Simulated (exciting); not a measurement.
**CsCdF3: the F K edge from the Bethe–Salpeter equation**

Aim: the F K absorption edge of CsCdF3 with the electron–hole interaction treated explicitly, and what each term of the kernel does.

Program: exciting sodium. Level of theory: X-ray absorption, core-level Bethe-Salpeter equation, exchange and statically screened direct term, Tamm-Dancoff, all-electron LAPW+lo LDA. Results are calculated unless marked as measured.

## Step 1: Set-up

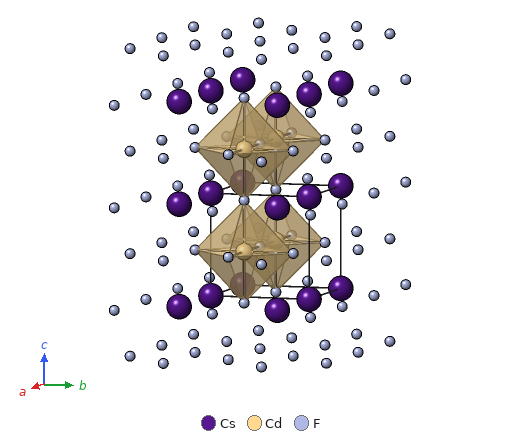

The cell as given, slightly off an axis (caesium purple, cadmium orange, fluorine light blue). 2×1×2 cells are drawn. Some periodic images of atoms are drawn too.

As a file:

```xyz
5
Lattice="4.4868 0.0000 0.0000 0.0000 4.4868 0.0000 0.0000 0.0000 4.4868" Properties=species:S:1:pos:R:3 pbc="T T T"
Cs    0.0000    0.0000    0.0000
Cd    2.2434    2.2434    2.2434
F     2.2434    2.2434    0.0000
F     2.2434    0.0000    2.2434
F     0.0000    2.2434    2.2434
```

Differences between curves are given as r.m.s. difference over r.m.s. height.

## Step 2: Ground state

The species files are the program's own, with muffin-tin radii set in the input.

File input.xml:

```
<input>
  <title>CsCdF3</title>
  <structure speciespath="." autormt="false" epslat="1.0e-5">
    <crystal>
      <basevect>8.4788433567 0.0000000000 0.0000000000</basevect>
      <basevect>0.0000000000 8.4788433567 0.0000000000</basevect>
      <basevect>0.0000000000 0.0000000000 8.4788433567</basevect>
    </crystal>
    <species speciesfile="Cs.xml" rmt="2.464">
      <atom coord="0.0000000000 0.0000000000 0.0000000000"/>
    </species>
    <species speciesfile="Cd.xml" rmt="2.240">
      <atom coord="0.5000000000 0.5000000000 0.5000000000"/>
    </species>
    <species speciesfile="F.xml" rmt="1.872">
      <atom coord="0.5000000000 0.5000000000 0.0000000000"/>
      <atom coord="0.5000000000 0.0000000000 0.5000000000"/>
      <atom coord="0.0000000000 0.5000000000 0.5000000000"/>
    </species>
  </structure>
  <groundstate do="fromscratch" xctype="LDA_PW" ngridk="3 3 3" rgkmax="7" gmaxvr="14" nempty="8" swidth="0.001" maxscl="100" epsengy="1e-5"/>
</input>
```

Command:

```
$ OMP_NUM_THREADS=1 mpirun -n 4 exciting
```

Numbers of over 12 decimals in the logs are rounded to 6 here.

Output:

```text
EXCITING SODIUM started
********************************************************************************
* Ground-state run starting from atomic densities                              *
********************************************************************************
+ Starting initialization                                                      +
[... lattice and species ...]
 Spin treatment                             :    spin-unpolarised
 Number of Bravais lattice symmetries       :      48
[...]
+ Self-consistent loop stopped                                                 +
 STATE.OUT is written
********************************************************************************
* Groundstate module stopped                                                   *
********************************************************************************
 Total time spent (seconds)                 :        52.46
- CAUTION! Warnings have been written in file WARNING.OUT !                    -
| EXCITING SODIUM stopped                                                      =
[key lines of the parts left out:]
Total energy                               :    -13673.48572042
Fermi energy                               :         0.07806574
```

Run time: 54 s. Hardware: 4 MPI ranks of Arm Neoverse N1, shared host.

The warnings file holds hints only, no warning.

The mesh shows a gap of 3.58 eV. Core levels (Dirac, from the valence top):

```csv
atom,level,energy (eV)
F,1s1/2,-647.1
```

## Step 3: A richer basis for the empty states

Each species file gets more local orbitals, built from u and its energy derivative at 0.15 Ha and u at 0.9 Ha.

input.xml is that of step 2.

File SPECIES.xml, added lines:

```
<lo l="L">  <!-- L = 0, 1, 2, and 3 from Cs on -->
  <wf matchingOrder="0" trialEnergy="0.1500" searchE="false"/>
  <wf matchingOrder="1" trialEnergy="0.1500" searchE="false"/>
  <wf matchingOrder="0" trialEnergy="0.9000" searchE="false"/>
</lo>
```

Command:

```
$ OMP_NUM_THREADS=1 mpirun -n 4 exciting
```

Output:

```text
EXCITING SODIUM started
********************************************************************************
* Ground-state run starting from atomic densities                              *
********************************************************************************
+ Starting initialization                                                      +
[... lattice and species ...]
 Spin treatment                             :    spin-unpolarised
 Number of Bravais lattice symmetries       :      48
[...]
+ Self-consistent loop stopped                                                 +
 STATE.OUT is written
********************************************************************************
* Groundstate module stopped                                                   *
********************************************************************************
 Total time spent (seconds)                 :        50.66
- CAUTION! Warnings have been written in file WARNING.OUT !                    -
| EXCITING SODIUM stopped                                                      =
[key lines of the parts left out:]
Total energy                               :    -13673.48714639
Fermi energy                               :         0.07885824
```

The job ended after 52 s (4 MPI ranks).

Against the first ground state the total energy moves by -8 meV an atom and the gap by -0.01 eV.

## Step 4: Screening, kernels and BSE for F atom 3

The absorber has 2 Cd at 2.24 Å (linear, site symmetry 4/mmm).

Edit input.xml of step 3 so:

```diff
@@ -20,3 +20,20 @@
   </structure>
-  <groundstate do="fromscratch" xctype="LDA_PW" ngridk="3 3 3" rgkmax="7" gmaxvr="14" nempty="8" swidth="0.001" maxscl="100" epsengy="1e-5"/>
+  <groundstate do="skip" xctype="LDA_PW" ngridk="3 3 3" rgkmax="7" gmaxvr="14" nempty="8" swidth="0.001" maxscl="100" epsengy="1e-5"/>
+  <xs xstype="BSE" ngridk="3 3 3" ngridq="3 3 3" vkloff="0.097 0.273 0.493" rgkmax="7" nempty="48" gqmax="3" lmaxapwwf="5" lmaxemat="2" broad="0.01654" tevout="true">
+    <energywindow intv="23.468 25.085" points="439"/>
+    <screening screentype="full" nempty="72"/>
+    <BSE xas="true" xasspecies="3" xasatom="1" xasedge="K" bsetype="singlet" nstlxas="1 44"/>
+    <qpointset>
+      <qpoint>0 0 0</qpoint>
+    </qpointset>
+    <plan>
+      <doonly task="xsgeneigvec"/>
+      <doonly task="writepmatxs"/>
+      <doonly task="scrgeneigvec"/>
+      <doonly task="scrwritepmat"/>
+      <doonly task="screen"/>
+      <doonly task="scrcoulint"/>
+      <doonly task="exccoulint"/>
+    </plan>
+  </xs>
 </input>
```

File input.xml for the last start (plan only):

```
  <plan>
    <doonly task="bse"/>
  </plan>
```

Command:

```
$ OMP_NUM_THREADS=1 mpirun -n 4 exciting
$ OMP_NUM_THREADS=4 exciting
```

Output:

```text
| EXCITING SODIUM started for task xsgeneigvec ( 301)                          =
One-shot GS runs for BSE calculations
One-shot GS runs for k+qmt/2 grids
Info(xsgeneigvec): Generating eigenvectors for Q-point      1
Info(xsgeneigvec): Generation of eigenvectors finished
| EXCITING SODIUM started for task writepmatxs ( 320)                          =
Info(writepmatxs): Momentum matrix elements finished
| EXCITING SODIUM started for task scrgeneigvec ( 401)                         =
One-shot GS runs for BSE calculations
One-shot GS runs for k+qmt/2 grids
[...]
Info(setup_bse_block): Setting up RR part of hamiltonian
Info(setup_bse_block): Singlet spin state
Info(bse): Diagonalizing RR Hamiltonian (TDA)
Info(bse): Invoking Lapack routine ZHEEVR
      2376 eigen solutions found in the interval:
         i1=       1 i2=    2376
Info(bse): Writing excition energies and oscillator strengths to text file.
Info(makespectrum_dist): Making spectrum using formula for coupling with time reversed AR basis.
Info(makespectrum_dist): Using formalism for vanishing momentum transfer.
Info(writederived): Writing quantities derived from the macroscopic dielectric function.
Info(bselauncher): Spectrum finished for iqmt=  1
Info(bselauncher): All done for BSE type singlet
```

Wall time 14 min (4 MPI ranks).

Wall time by task: xsgeneigvec 15 s, writepmatxs 10 s, scrgeneigvec 11 s, scrwritepmat 7.1 s, screen 96 s, scrcoulint 4.7 min, exccoulint 6.9 min, bse 13 s.

The F K spectrum of F atom 3 (energy from the Kohn–Sham onset, core level to the lowest empty state found on the meshes used, 650.60 eV; the ground-state mesh sets it, and the shifted mesh has its lowest transition 0.62 eV above it; Im ε scaled to the maximum of the singlet run; cut below the end of the band set):

```csv
E (eV),Im ε
-3.0,0.03
-2.0,0.06
-1.0,0.26
0.0,0.47
1.0,0.33
2.0,0.27
3.0,0.98
4.0,0.55
5.0,0.49
6.0,0.27
7.0,0.20
8.0,0.19
9.0,0.18
10.0,0.20
11.0,0.26
12.0,0.14
13.0,0.10
14.0,0.09
15.0,0.09
16.0,0.21
17.0,0.23
18.0,0.14
19.0,0.10
20.0,0.15
21.0,0.34
22.0,0.27
23.0,0.30
24.0,0.35
```

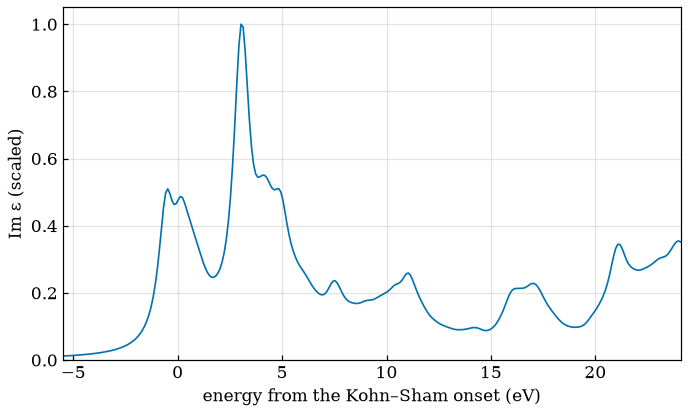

The F K edge of F atom 3.

Maxima (height): -0.5 eV (0.51), 0.1 eV (0.49), 3.0 eV (1.00), 7.5 eV (0.24), 11.1 eV (0.26), 17.1 eV (0.23) and 21.1 eV (0.34).

The Hamiltonian has 2376 rows. The lowest groups of eigenvalues and the brightest ones, on the scale above (the program counts from the shifted mesh's onset, 0.62 eV higher). Core spinors bring spin-forbidden partners, so dark means forbidden by spin or by symmetry, and the shifted mesh splits states that symmetry would keep together:

```csv
energy (eV),states within 10 meV,relative strength
-0.859,2,7.2e-4
-0.570,1,dark
-0.549,1,0.84
0.068,2,0.025
0.156,1,dark
0.169,1,0.54
0.604,2,0.25
2.997,1,0.93
3.108,1,1.00
4.909,2,0.17
```

## Step 5: Independent particles

Edit input.xml of step 4 so:

```diff
@@ -24,3 +24,3 @@
     <screening screentype="full" nempty="72"/>
-    <BSE xas="true" xasspecies="3" xasatom="1" xasedge="K" bsetype="singlet" nstlxas="1 44"/>
+    <BSE xas="true" xasspecies="3" xasatom="1" xasedge="K" bsetype="IP" nstlxas="1 44"/>
     <qpointset>
@@ -29,9 +29,3 @@
     <plan>
-      <doonly task="xsgeneigvec"/>
-      <doonly task="writepmatxs"/>
-      <doonly task="scrgeneigvec"/>
-      <doonly task="scrwritepmat"/>
-      <doonly task="screen"/>
-      <doonly task="scrcoulint"/>
-      <doonly task="exccoulint"/>
+      <doonly task="bse"/>
     </plan>
```

Command:

```
$ OMP_NUM_THREADS=4 exciting
```

Output:

```text
| EXCITING SODIUM started for task bse ( 445)                                  =
Info(bselauncher): Init time:    1.675732
Info(bselauncher): Setting up and diagonalizing BSE Hamiltonian.
Info(bselauncher): Using momentum transfer vectors from list :   1 to  1
Info(bselauncher): Distributing qmt-points over   1 processes.
Info(bselauncher): BSE type: IP
Info(bselauncher): Momentum transfer list index: iqmt=  1
Info(bselauncher): Momentum transfer: vqmtl=   0.000   0.000   0.000
Info(bse): Inspecting occupations...
Info(setranges_modxs): Number of non-reduced k-points:       27
[...]
highest unoccupied state:  73
  Opening gap with a scissor of:      0.000/H      0.000/eV
Info(select_transitions): Number of participating transitions:    2376
Info(bse): Selecting transitions...
Info(bse):bsegap (eV):   651.220377
Info(bse): IP requested, nothing much to do
Info(bse): Writing excition energies and oscillator strengths to text file.
Info(makespectrum_dist): Making spectrum using formula for coupling with time reversed AR basis.
Info(makespectrum_dist): Using formalism for vanishing momentum transfer.
Info(writederived): Writing quantities derived from the macroscopic dielectric function.
Info(bselauncher): Spectrum finished for iqmt=  1
Info(bselauncher): All done for BSE type IP
```

The job ended after 3 s (4 threads).

Maxima (height): 3.0 eV (0.32), 6.7 eV (0.58), 8.8 eV (0.37), 12.9 eV (0.31) and 18.8 eV (0.31); 1 lower ones aren't listed. The spectrum differs from the singlet run by 70 % r.m.s. Moving the earlier curve by +3.2 eV leaves 38 %. The highest maximum lies at 6.7 eV (0.58), against 3.0 eV (1.00).

## Step 6: Exchange alone

Edit input.xml of step 5 so:

```diff
@@ -24,3 +24,3 @@
     <screening screentype="full" nempty="72"/>
-    <BSE xas="true" xasspecies="3" xasatom="1" xasedge="K" bsetype="IP" nstlxas="1 44"/>
+    <BSE xas="true" xasspecies="3" xasatom="1" xasedge="K" bsetype="RPA" nstlxas="1 44"/>
     <qpointset>
```

Command:

```
$ OMP_NUM_THREADS=4 exciting
```

Output:

```text
| EXCITING SODIUM started for task bse ( 445)                                  =
Info(bselauncher): Init time:    1.684302
Info(bselauncher): Setting up and diagonalizing BSE Hamiltonian.
Info(bselauncher): Using momentum transfer vectors from list :   1 to  1
Info(bselauncher): Distributing qmt-points over   1 processes.
Info(bselauncher): BSE type: RPA
Info(bselauncher): Momentum transfer list index: iqmt=  1
Info(bselauncher): Momentum transfer: vqmtl=   0.000   0.000   0.000
Info(bse): Inspecting occupations...
Info(setranges_modxs): Number of non-reduced k-points:       27
[...]
Info(setup_bse_block): Setting up RR part of hamiltonian
Info(setup_bse_block): Using RPA approximation
Info(bse): Diagonalizing RR Hamiltonian (TDA)
Info(bse): Invoking Lapack routine ZHEEVR
      2376 eigen solutions found in the interval:
         i1=       1 i2=    2376
Info(bse): Writing excition energies and oscillator strengths to text file.
Info(makespectrum_dist): Making spectrum using formula for coupling with time reversed AR basis.
Info(makespectrum_dist): Using formalism for vanishing momentum transfer.
Info(writederived): Writing quantities derived from the macroscopic dielectric function.
Info(bselauncher): Spectrum finished for iqmt=  1
Info(bselauncher): All done for BSE type RPA
```

Elapsed: 14 s, on 4 threads.

Maxima (height): 3.1 eV (0.31), 6.8 eV (0.57), 8.8 eV (0.37), 12.9 eV (0.31) and 18.8 eV (0.31); 1 lower ones aren't listed. Against the independent-particle run the r.m.s. difference is 1 %.

## Step 7: Local-field cutoff

Changed against the first singlet run: cutoff of the screened term (bohr⁻¹) from 3 to 4.

Edit input.xml of step 6 so:

```diff
@@ -21,6 +21,6 @@
   <groundstate do="skip" xctype="LDA_PW" ngridk="3 3 3" rgkmax="7" gmaxvr="14" nempty="8" swidth="0.001" maxscl="100" epsengy="1e-5"/>
-  <xs xstype="BSE" ngridk="3 3 3" ngridq="3 3 3" vkloff="0.097 0.273 0.493" rgkmax="7" nempty="48" gqmax="3" lmaxapwwf="5" lmaxemat="2" broad="0.01654" tevout="true">
+  <xs xstype="BSE" ngridk="3 3 3" ngridq="3 3 3" vkloff="0.097 0.273 0.493" rgkmax="7" nempty="48" gqmax="4" lmaxapwwf="5" lmaxemat="2" broad="0.01654" tevout="true">
     <energywindow intv="23.468 25.085" points="439"/>
     <screening screentype="full" nempty="72"/>
-    <BSE xas="true" xasspecies="3" xasatom="1" xasedge="K" bsetype="RPA" nstlxas="1 44"/>
+    <BSE xas="true" xasspecies="3" xasatom="1" xasedge="K" bsetype="singlet" nstlxas="1 44"/>
     <qpointset>
@@ -29,3 +29,5 @@
     <plan>
-      <doonly task="bse"/>
+      <doonly task="xsgeneigvec"/>
+      <doonly task="screen"/>
+      <doonly task="scrcoulint"/>
     </plan>
```

File input.xml for the exchange start (cutoff and plan only):

```
  gqmax="3"
  <plan>
    <doonly task="exccoulint"/>
  </plan>
```

File input.xml for the last start (plan only):

```
  <plan>
    <doonly task="bse"/>
  </plan>
```

Command:

```
$ OMP_NUM_THREADS=1 mpirun -n 4 exciting
$ OMP_NUM_THREADS=1 mpirun -n 4 exciting
$ OMP_NUM_THREADS=4 exciting
```

Output:

```text
| EXCITING SODIUM started for task xsgeneigvec ( 301)                          =
One-shot GS runs for BSE calculations
One-shot GS runs for k+qmt/2 grids
Info(xsgeneigvec): Generating eigenvectors for Q-point      1
Info(xsgeneigvec): Generation of eigenvectors finished
| EXCITING SODIUM started for task screen ( 430)                               =
Info(screenlauncher): Calculating screening for unshifted q-grid.
Info(screenlauncher): Number of q points:       4
Info(screenlauncher): lowest (partially)  unoccupied state:     30
[...]
Info(setup_bse_block): Setting up RR part of hamiltonian
Info(setup_bse_block): Singlet spin state
Info(bse): Diagonalizing RR Hamiltonian (TDA)
Info(bse): Invoking Lapack routine ZHEEVR
      2376 eigen solutions found in the interval:
         i1=       1 i2=    2376
Info(bse): Writing excition energies and oscillator strengths to text file.
Info(makespectrum_dist): Making spectrum using formula for coupling with time reversed AR basis.
Info(makespectrum_dist): Using formalism for vanishing momentum transfer.
Info(writederived): Writing quantities derived from the macroscopic dielectric function.
Info(bselauncher): Spectrum finished for iqmt=  1
Info(bselauncher): All done for BSE type singlet
```

It took 19 min on 4 MPI ranks.

The spectrum differs from the singlet run by 8 % r.m.s. The highest maximum lies at 3.0 eV (1.06), against 3.0 eV (1.00). The first bright state moves from -0.55 to -0.60 eV. The kernels miss the short-range part of the Coulomb interaction, its components above their cutoff.

| E (eV) | first run | this run |
| --- | --- | --- |
| -4.0 | 0.02 | 0.02 |
| -3.0 | 0.03 | 0.03 |
| -2.0 | 0.06 | 0.07 |
| -1.0 | 0.26 | 0.32 |
| 0.0 | 0.47 | 0.49 |
| 1.0 | 0.33 | 0.33 |
| 2.0 | 0.27 | 0.29 |
| 3.0 | 0.98 | 1.05 |
| 4.0 | 0.55 | 0.54 |
| 5.0 | 0.49 | 0.46 |
| 6.0 | 0.27 | 0.26 |
| 7.0 | 0.20 | 0.19 |
| 8.0 | 0.19 | 0.18 |
| 9.0 | 0.18 | 0.18 |
| 10.0 | 0.20 | 0.20 |
| 11.0 | 0.26 | 0.25 |
| 12.0 | 0.14 | 0.13 |
| 13.0 | 0.10 | 0.09 |
| 14.0 | 0.09 | 0.09 |
| 15.0 | 0.09 | 0.09 |
| 16.0 | 0.21 | 0.21 |
| 17.0 | 0.23 | 0.23 |
| 18.0 | 0.14 | 0.14 |
| 19.0 | 0.10 | 0.10 |
| 20.0 | 0.15 | 0.16 |
| 21.0 | 0.34 | 0.34 |
| 22.0 | 0.27 | 0.26 |
| 23.0 | 0.30 | 0.29 |
| 24.0 | 0.35 | 0.32 |

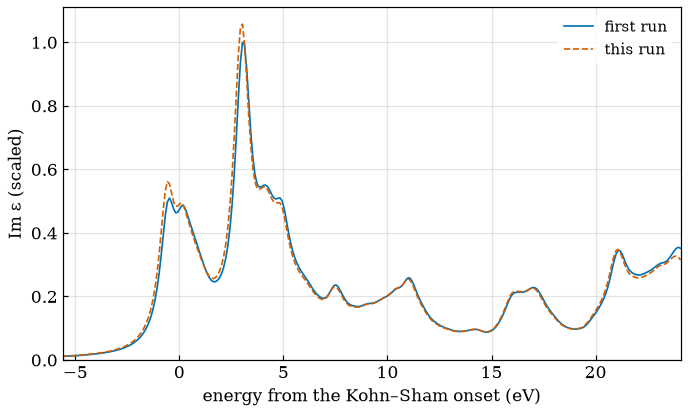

This run beside the first singlet run.

(Part 1 of 2 ends here.)

[Banner, clock and machine lines of the logs are left out without a mark of their own.]

[Logs are printed without paths, hosts, clocks, repeated set-up lines and the standing remarks that a program may print on its own settings, such as how far it seeks lower states.]

[Hosts, paths, dates, database ids (printed as entryN), source tags and the programs' standing remarks are cut or masked in the printed files.]
